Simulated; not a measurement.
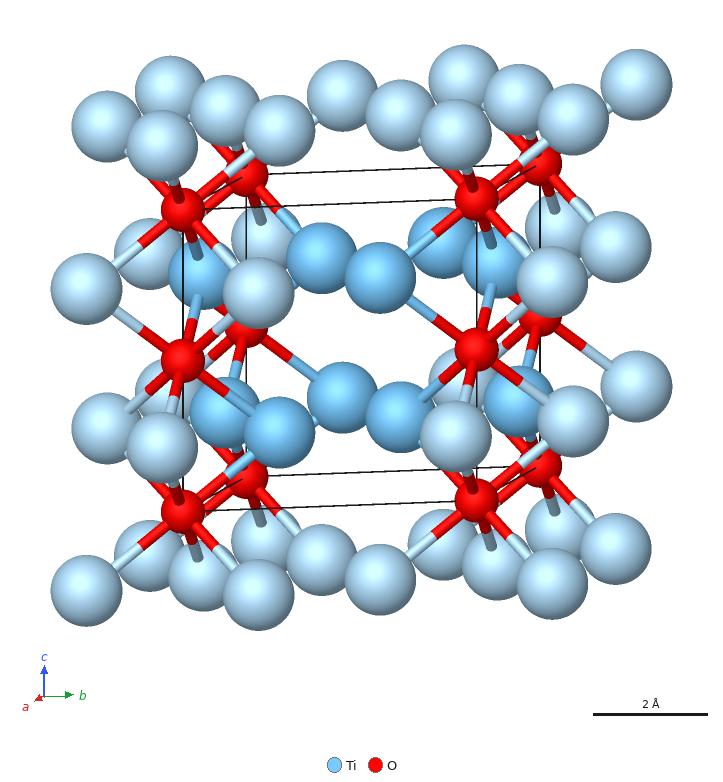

Fig. 1: The input geometry (ball-and-stick view of the cell of the calculation, seen slightly off an axis; neighbours outside the cell are drawn fainter). An atom can appear more than once, as a periodic image. Near neighbours in the periodic cell (some may lie outside the picture): Ti has 2 O at 2.24 Å; O has 6 Ti at 2.24 Å.

## Geometry relaxation of Ti3O (part 1 of 4)

Ti3O (P6₃/mcm, 8 atoms in the cell), computed with DFT r2SCAN+U, scalar-relativistic, plane waves, PAW, Ueff = 4 eV on Ti d, spin-polarised.

The structure derives from a Materials Project entry. Figures and captions count atoms from 1; the log counts them from 0 in places.

Input file:
```yaml
crystal:
  lattice:
    - [5.4715572025, 0.0, 0.0]
    - [-2.7357786013, 4.7385075356, 0.0]
    - [0.0, 0.0, 5.3777917197]
  atoms:
    - { symbol: Ti, position: [0.0, 0.6717702879, 0.75], spin: 0.61 }
    - { symbol: Ti, position: [0.0, 0.3282297121, 0.25], spin: 0.61 }
    - { symbol: Ti, position: [0.6717702879, 0.0, 0.75], spin: 0.61 }
    - { symbol: Ti, position: [0.6717702879, 0.6717702879, 0.25], spin: 0.61 }
    - { symbol: Ti, position: [0.3282297121, 0.3282297121, 0.75], spin: 0.61 }
    - { symbol: Ti, position: [0.3282297121, 0.0, 0.25], spin: 0.61 }
    - { symbol: O, position: [0.0, 0.0, 0.5] }
    - { symbol: O, position: [0.0, 0.0, 0.0] }
basis:
  ecutwfc: 500
kpoints:
  mp_grid: { grid: [6, 6, 8] }
hamiltonian:
  xc: r2scan
  hubbard: { sites: [{ species: Ti, l: d, u_eff: 4.0 }] }
scf:
  occupations: { method: gaussian, width: 0.1 }
output:
  forces: true
  stress: true
  eigenvalues: true
  populations: true
magnetization:
  spin_polarized: true
relax:
  adjacent_minimum: "off"
  f_tol: 0.005
  max_steps: 80
  cell: { stress_tol: 0.05 }
```

Machine: 2 threads of Intel Xeon (Sapphire Rapids), 32 GiB of memory available, shared host.

Launch command:
```bash
dft run input.yaml --threads 2 --pin off --max-ram 5120MiB --backend cpu --events-out ev --progress --plain --runs-dir out
```

The program's output:
```
Ti: projections on atomic orbitals take those of the free atom [Ne] 3s2 3p6 3d2 4s2, of charge +0.00 (hamiltonian.pseudopotentials.projection_atoms); the dataset's partial waves leave at most 4.1e-7 of an orbital's norm unspanned inside its sphere
O: projections on atomic orbitals take those of the free atom [He] 2s2 2p4, of charge +0.00 (hamiltonian.pseudopotentials.projection_atoms); the dataset's partial waves leave at most 1.9e-8 of an orbital's norm unspanned inside its sphere
Engine: dft, x86_64-unknown-linux-gnu
Pseudopotentials: kind: paw
Pseudopotential: Ti, paw, valence charge 12, recommended cutoff 500 eV (meta_gga), Ti.paw
Pseudopotential: O, paw, valence charge 6, recommended cutoff 500 eV (meta_gga), O.paw
Functional definition: r2SCAN
  parameter k0 = 0.174
  parameter k1 = 0.065
  parameter a1 = 4.9479
  exchange = r2scan_x(k0 = k0, k1 = k1, a1 = a1)
  correlation = r2scan_c
Crystal: 8 atoms, lattice volume = 139.430 Å³
Basis set: ecut = 500 eV, 3475 PW (Γ), exchange–correlation on 160×160×160 points (64 copies of the dense FFT grid, shifted against one another)
Bands: 53, of which v1, the nominal top of the filled ones, is band 42 counted from 1 (41 counted from 0)
Symmetry: 24 space group operations
Space group: P63/mcm (ITA 193), of the structure as read, at distance tolerance 5.2e-5 Å
Magnetic group: BNS 193.253 (UNI 1483), of the structure as read, at distance tolerance 5.2e-5 Å
k-points: 35 of 288
Non-local potential: Ti, projectors of the file, l = 0: 3, l = 1: 2, l = 2: 3, l = 3: 1
Non-local potential: O, projectors of the file, l = 0: 2, l = 1: 2, l = 2: 1
PAW form: soft (Blöchl's): semilocal exchange-correlation on the pseudo side does not see the compensation charge
PAW frozen core: Ti, regenerated for the run's functional (the file was generated under x = pbe(κ = 0.804, μ = 0.2195149727645171), c = pbe(β = 0.06672455060314922))
PAW frozen core: O, regenerated for the run's functional (the file was generated under x = pbe(κ = 0.804, μ = 0.2195149727645171), c = pbe(β = 0.06672455060314922))
PAW one-centre angular grid: Ti, 590 points (default); XC on 160 Gauss nodes
PAW one-centre angular grid: O, 302 points (default); XC on 160 Gauss nodes
Initial density: superposition of atomic densities (chi_scale 0.1, normalization cell, long waves kept (reshape's long-wave potential 0.11 eV rms))
Starting moments: Σ|m| = 3.66 μB on 6 of 8 sites
Initial wavefunctions: pseudopotential atomic-orbital guess
Functional: x = r2scan, c = r2scan; τ floored in thin density (d = 2e-4 eV/Å³)
```

Time and hardware: the r2SCAN+U cell relaxation behind this (8 atoms in its input) took 4.9 min of wall time on 2 threads of Intel Xeon Platinum 8488C (Sapphire Rapids). The machine was shared with other jobs. The program was a development build.
